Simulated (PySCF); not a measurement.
**C₃H₃F₃: NMR shifts at several levels of theory**

Aim: compute the NMR shifts of C₃H₃F₃ (`C=CC(F)(F)F`) at several levels, and see how far they spread and what each costs.

The runs use PySCF 2.14.0, with density-fitted response routines of our own; the level of theory stands in each step. All values are computed, except where a source is named. Atoms count from 0, in the outputs and in this text.

**The experiment to reproduce.**

Pretsch, Buehlmann, Badertscher, Structure Determination of Organic Compounds, 4th ed. (2009) reports, for a solution: ¹H shift of H8 against TMS 5.9 ppm; ¹H shift of H6 against TMS 5.56 ppm; ¹H shift of H7 against TMS 5.85 ppm.

From G. Saielli, R. Bini, A. Bagno, Computational 19F NMR. 2. Organic compounds, RSC Adv. 2014, ESI (exp. from Berger-Braun-Kalinowski 1994 and Everett 1995): ¹⁹F shift of F3, F4, F5 against CFCl3 (phase not stated) -66.9 ppm.

How close the calculation comes is told below.

## Step 1: The starting structure

9 atoms, charge 0, multiplicity 1; geometry from: MMFF94s.

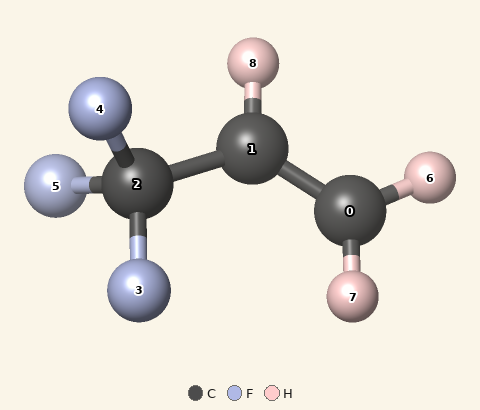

As it starts; carbon dark grey, fluorine light blue, hydrogen pink, atoms numbered.

## Step 2: Optimising the geometry at PBE0-D3(BJ)/def2-SVP

What the job is given:

```
{"job": {"xc": "PBE0", "basis": "def2-SVP", "d3": "d3bj", "grid": 1, "kind": "geom"}, "charge": 0, "multiplicity": 1}
C     -1.267919     0.290228    -0.566269
C     -0.201658     0.494024     0.222299
C      0.963650    -0.423488     0.390497
F      0.860955    -1.549066    -0.358214
F      2.121598     0.186430     0.038400
F      1.097367    -0.813178     1.681652
H     -2.069643     1.020369    -0.621827
H     -1.361891    -0.608050    -1.171273
H     -0.142458     1.402731     0.811975
```

What it wrote:

```text
step   0  E = -414.90625922  max force = 0.017978
step   1  E = -414.90758282  max force = 0.005500
step   2  E = -414.90786094  max force = 0.001821
step   3  E = -414.90793396  max force = 0.001991
step   4  E = -414.90794405  max force = 0.000895
step   5  E = -414.90796941  max force = 0.000406
step   6  E = -414.90799425  max force = 0.000272
step   7  E = -414.90801951  max force = 0.000318
step   8  E = -414.90804316  max force = 0.000438
step   9  E = -414.90804933  max force = 0.000219
optimisation converged
```

Wall time 30 s (1 thread, shared host).

Along the way:

| step | energy from step 0 (eV) | largest force component (eV/Å) |
| --- | --- | --- |
| 0 | 0.0000 | 0.9245 |
| 1 | -0.0360 | 0.2828 |
| 2 | -0.0436 | 0.0936 |
| 3 | -0.0456 | 0.1024 |
| 4 | -0.0458 | 0.0460 |
| 5 | -0.0465 | 0.0209 |
| 6 | -0.0472 | 0.0140 |
| 7 | -0.0479 | 0.0164 |
| 8 | -0.0485 | 0.0225 |
| 9 | -0.0487 | 0.0113 |

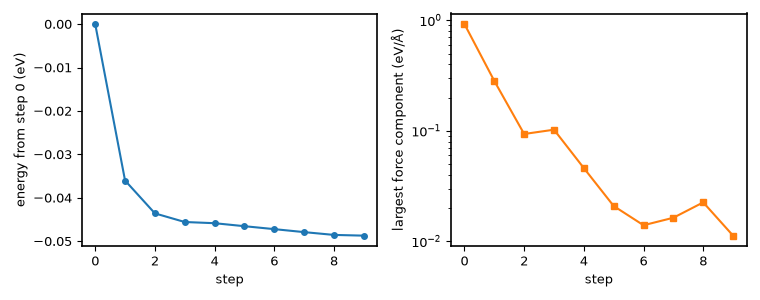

Energy and force, step by step.

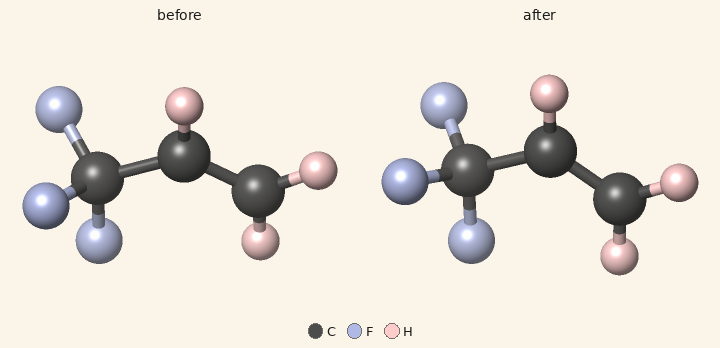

Before and after, at one scale.

Close pairs (by a distance rule), those that changed most:

| bond | before (Å) | after (Å) | change (Å) |
| --- | --- | --- | --- |
| C2–F3 | 1.356 | 1.333 | -0.022 |
| C2–F4 | 1.355 | 1.338 | -0.017 |
| C2–F5 | 1.355 | 1.338 | -0.017 |
| C0–C1 | 1.342 | 1.329 | -0.013 |
| C1–H8 | 1.085 | 1.094 | +0.009 |
| C0–H6 | 1.086 | 1.092 | +0.007 |
| C0–H7 | 1.087 | 1.093 | +0.006 |
| C1–C2 | 1.493 | 1.495 | +0.002 |

The next job starts from the end point, and lists it.

| at the end point | value |
| --- | --- |
| point group (found at 0.08 Å tolerance) | Cs |
| rotational constants (GHz, main isotopes) | 5.477, 2.957, 2.883 |
| dipole moment (D) | 2.23 |

## Step 3: Shielding tensors: HF/pcSseg-2

What the job is given:

```
{"job": {"kind": "nmr", "xc": "HF", "basis": "pcSseg-2", "pop": false}, "charge": 0, "multiplicity": 1}
C     -1.082298     0.457455    -0.734785
C     -0.207664     0.505497     0.264796
C      0.838574    -0.537920     0.490321
F      0.793263    -1.512922    -0.418243
F      2.064989    -0.003941     0.449459
F      0.698688    -1.100113     1.696897
H     -1.834347     1.239071    -0.863817
H     -1.074087    -0.365146    -1.454389
H     -0.197123     1.318014     0.997003
```

With the program's defaults for keys left out, this is: GIAO HF/pcSseg-2 NMR shielding, non-relativistic, gas phase.

What it wrote:

```text
final grid: 84552 points
cycle   1  E = -413.6433738606  dE =  1.173e+00  |g| = 9.424e-01  |ddm| = 2.024e+00
cycle   2  E = -413.7669563448  dE = -1.236e-01  |g| = 5.802e-01  |ddm| = 6.797e-01
cycle   3  E = -413.8173332597  dE = -5.038e-02  |g| = 7.080e-02  |ddm| = 2.444e-01
cycle   4  E = -413.8188708623  dE = -1.538e-03  |g| = 2.217e-02  |ddm| = 7.088e-02
cycle   5  E = -413.8190147560  dE = -1.439e-04  |g| = 4.651e-03  |ddm| = 2.054e-02
cycle   6  E = -413.8190238171  dE = -9.061e-06  |g| = 1.843e-03  |ddm| = 5.218e-03
cycle   7  E = -413.8190249883  dE = -1.171e-06  |g| = 4.827e-04  |ddm| = 1.929e-03
cycle   8  E = -413.8190250835  dE = -9.525e-08  |g| = 1.206e-04  |ddm| = 5.269e-04
cycle   9  E = -413.8190250891  dE = -5.607e-09  |g| = 3.824e-05  |ddm| = 1.551e-04
cycle  10  E = -413.8190250896  dE = -4.546e-10  |g| = 1.263e-05  |ddm| = 4.717e-05
converged SCF energy = -413.8190250896

GIAO shielding tensors (ppm)
atom      isotropic    diamagn.    paramagn.     s11        s22        s33       span
  0 C       57.085     251.697    -194.612    -80.008     71.277    179.985    259.994
  1 C       55.065     254.780    -199.715    -77.467     87.678    154.985    232.452
  2 C       77.152     236.971    -159.819     74.472     78.082     78.901      4.429
  3 F      309.438     469.817    -160.378    222.179    330.481    375.655    153.477
  4 F      289.860     467.603    -177.743    206.300    289.997    373.284    166.984
  5 F      289.722     467.449    -177.726    206.203    289.707    373.256    167.053
  6 H       25.692      29.725      -4.034     23.055     24.697     29.323      6.269
  7 H       25.320      31.041      -5.721     21.786     23.793     30.381      8.596
  8 H       25.608      30.811      -5.203     23.777     24.659     28.389      4.613
```

Wall time 13 s (1 thread, shared host).

Shifts follow as δ = σ(reference) − σ, with reference shieldings (ppm) from runs at the same level and on the same kind of geometry: ¹H TMS 31.68, ¹³C TMS 191.5, ¹⁹F CFCl3 245.3. The references are single molecules in the gas phase, so shifts against H2O, NH3, PH3, H3PO4 or CFCl3 are not on the usual liquid scales and can be off by tens of ppm. Atoms listed in one row are averaged.

| atoms | environment | σ (ppm) | δ (ppm) | measured |
| --- | --- | --- | --- | --- |
| C1 | alkene CH | 55.1 | 136.4 | – |
| C0 | terminal =CH2 carbon | 57.1 | 134.4 | – |
| C2 | CF3 carbon | 77.2 | 114.3 | – |
| H7 | hydrogen on a terminal =CH2 carbon | 25.32 | 6.36 | 5.85 [a] |
| H8 | hydrogen on an alkene CH | 25.61 | 6.07 | 5.90 [a] |
| H6 | hydrogen on a terminal =CH2 carbon | 25.69 | 5.99 | 5.56 [a] |
| F3, F4, F5 | fluorine of a CF3 group | 296.3 | -51.1 | -66.9 [b] |

Sources of the measured values: [a] solution, not stated per compound (mostly CDCl3 or CCl4); Pretsch, Buehlmann, Badertscher, Structure Determination of Organic Compounds, 4th ed. (2009), against TMS; [b] G. Saielli, R. Bini, A. Bagno, Computational 19F NMR. 2. Organic compounds, RSC Adv. 2014, ESI (exp. from Berger-Braun-Kalinowski 1994 and Everett 1995), against CFCl3.

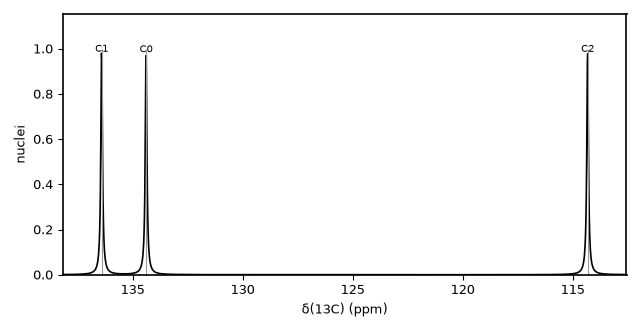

¹³C lines at the computed shifts, without couplings. Lines are broadened to a width of 0.09 ppm (Lorentzian).

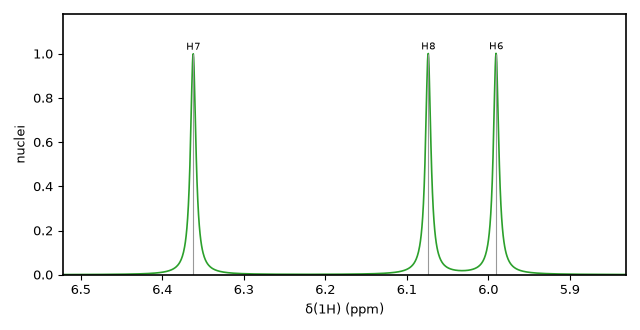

¹H lines at the computed shifts, without couplings. Lines are broadened to a width of 0.01 ppm (Lorentzian).

## Step 4: NMR shieldings: LDA/pcSseg-2

Settings changed since step 3:

```diff
@@ -1,2 +1,2 @@
-{"job": {"kind": "nmr", "xc": "HF", "basis": "pcSseg-2", "pop": false}, "charge": 0, "multiplicity": 1}
+{"job": {"kind": "nmr", "xc": "LDA", "basis": "pcSseg-2", "pop": false}, "charge": 0, "multiplicity": 1}
 C     -1.082298     0.457455    -0.734785
```

Level: GIAO LDA/pcSseg-2 NMR shielding, non-relativistic, gas phase.

What it wrote:

```text
coarse grid: 8376 points
cycle   1  E = -412.7472855423  dE =  7.885e-01  |g| = 8.869e-01  |ddm| = 2.252e+00
cycle   2  E = -412.4364038620  dE =  3.109e-01  |g| = 1.682e+00  |ddm| = 1.092e+00
cycle   3  E = -412.8699716590  dE = -4.336e-01  |g| = 1.672e-01  |ddm| = 7.318e-01
cycle   4  E = -412.8747005793  dE = -4.729e-03  |g| = 9.700e-02  |ddm| = 1.710e-01
cycle   5  E = -412.8768143577  dE = -2.114e-03  |g| = 3.716e-02  |ddm| = 7.110e-02
cycle   6  E = -412.8771485856  dE = -3.342e-04  |g| = 4.992e-03  |ddm| = 2.261e-02
cycle   7  E = -412.8771537497  dE = -5.164e-06  |g| = 1.825e-03  |ddm| = 4.250e-03
final grid: 84552 points
cycle   8  E = -412.8659238102  dE = -8.678e-05  |g| = 5.191e-03  |ddm| = 3.603e-02
cycle   9  E = -412.8659152385  dE =  8.572e-06  |g| = 8.829e-03  |ddm| = 6.502e-03
cycle  10  E = -412.8659278273  dE = -1.259e-05  |g| = 1.008e-03  |ddm| = 4.314e-03
cycle  11  E = -412.8659279603  dE = -1.330e-07  |g| = 3.450e-04  |ddm| = 6.221e-04
cycle  12  E = -412.8659279837  dE = -2.337e-08  |g| = 7.983e-05  |ddm| = 2.369e-04
cycle  13  E = -412.8659279845  dE = -8.372e-10  |g| = 2.510e-05  |ddm| = 4.220e-05
converged SCF energy = -412.8659279845

GIAO shielding tensors (ppm)
atom      isotropic    diamagn.    paramagn.     s11        s22        s33       span
  0 C       43.609     252.557    -208.948    -76.122     36.422    170.528    246.651
  1 C       34.457     258.661    -224.204    -82.754     48.917    137.210    219.964
  2 C       39.178     239.835    -200.658     30.171     39.686     47.676     17.505
  3 F      251.534     470.993    -219.460    165.280    275.337    313.983    148.703
  4 F      226.478     468.320    -241.842    143.989    229.495    305.951    161.962
  5 F      226.266     468.173    -241.907    143.816    229.114    305.868    162.053
  6 H       24.883      29.550      -4.667     22.547     24.466     27.634      5.087
  7 H       24.527      30.533      -6.005     20.951     23.811     28.820      7.869
  8 H       24.426      30.730      -6.303     22.826     23.477     26.975      4.149
```

It took 24 s on 1 thread, shared host.

In short: δ C1 145.8, C2 141.1, C0 136.7, F3 -96.5, H8 6.34, H7 6.24 ppm (means over like atoms).

## Step 5: NMR shieldings: PBE/pcSseg-2

Settings changed since step 4:

```diff
@@ -1,2 +1,2 @@
-{"job": {"kind": "nmr", "xc": "LDA", "basis": "pcSseg-2", "pop": false}, "charge": 0, "multiplicity": 1}
+{"job": {"kind": "nmr", "xc": "PBE", "basis": "pcSseg-2", "pop": false}, "charge": 0, "multiplicity": 1}
 C     -1.082298     0.457455    -0.734785
```

With the program's defaults for keys left out, this is: GIAO PBE/pcSseg-2 NMR shielding, non-relativistic, gas phase.

What it wrote:

```text
coarse grid: 8376 points
cycle   1  E = -415.2546681192  dE =  8.068e-01  |g| = 9.200e-01  |ddm| = 2.047e+00
cycle   2  E = -414.9316554448  dE =  3.230e-01  |g| = 1.725e+00  |ddm| = 1.135e+00
cycle   3  E = -415.3845392746  dE = -4.529e-01  |g| = 1.655e-01  |ddm| = 7.592e-01
cycle   4  E = -415.3890979842  dE = -4.559e-03  |g| = 9.852e-02  |ddm| = 1.775e-01
cycle   5  E = -415.3912910036  dE = -2.193e-03  |g| = 3.776e-02  |ddm| = 7.380e-02
cycle   6  E = -415.3916434278  dE = -3.524e-04  |g| = 4.869e-03  |ddm| = 2.311e-02
cycle   7  E = -415.3916480715  dE = -4.644e-06  |g| = 1.896e-03  |ddm| = 4.259e-03
final grid: 84552 points
cycle   8  E = -415.3880349804  dE = -1.329e-04  |g| = 1.104e-02  |ddm| = 4.400e-02
cycle   9  E = -415.3879883613  dE =  4.662e-05  |g| = 1.982e-02  |ddm| = 1.568e-02
cycle  10  E = -415.3880585927  dE = -7.023e-05  |g| = 1.721e-03  |ddm| = 9.530e-03
cycle  11  E = -415.3880590724  dE = -4.797e-07  |g| = 5.689e-04  |ddm| = 1.266e-03
cycle  12  E = -415.3880591288  dE = -5.636e-08  |g| = 2.105e-04  |ddm| = 3.708e-04
cycle  13  E = -415.3880591379  dE = -9.132e-09  |g| = 6.937e-05  |ddm| = 1.760e-04
cycle  14  E = -415.3880591389  dE = -9.541e-10  |g| = 3.692e-05  |ddm| = 5.537e-05
cycle  15  E = -415.3880591391  dE = -2.563e-10  |g| = 7.195e-06  |ddm| = 2.141e-05
converged SCF energy = -415.3880591391

GIAO shielding tensors (ppm)
atom      isotropic    diamagn.    paramagn.     s11        s22        s33       span
  0 C       49.047     252.840    -203.792    -67.013     46.499    167.657    234.670
  1 C       39.458     258.163    -218.705    -74.989     56.143    137.220    212.209
  2 C       42.075     239.268    -197.194     32.672     43.294     50.258     17.587
  3 F      255.509     471.826    -216.318    169.223    274.628    322.676    153.452
  4 F      231.658     468.935    -237.277    149.261    231.136    314.577    165.315
  5 F      231.457     468.769    -237.313    149.096    230.772    314.502    165.405
  6 H       25.442      29.767      -4.325     23.113     24.988     28.224      5.110
  7 H       25.064      31.168      -6.104     21.600     24.277     29.315      7.715
  8 H       24.960      31.157      -6.197     23.371     24.051     27.458      4.088
```

Run time: 33 s. Hardware: 1 thread, shared host.

Key values: δ C1 139.9, C2 137.3, C0 130.3, F3 -96.6, H8 6.22, H7 6.11 ppm (means over like atoms).

[end of part 1 of 2]
